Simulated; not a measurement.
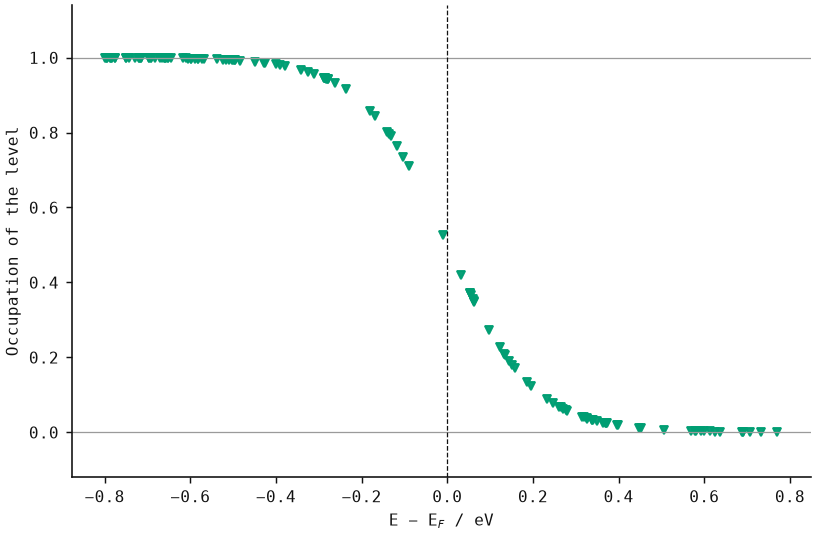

Occupations of the one-electron levels of the k mesh against their energy, from a run on ZnNi, space group P4/mmm (No. 123), 4 atoms in the cell, with the program.

Question: Name the smearing function and its width.

Answer: Fermi-Dirac smearing with a width of 0.1 eV. The occupations stay between 0 and 1 and have long exponential tails; the slope at the Fermi level is 1/(4 × width).

Cost: the run behind this (4 atoms in its input) took 30 s (wall time) on one thread of AMD EPYC 9R45 (Zen 5). The host was shared, and the program was a development build.
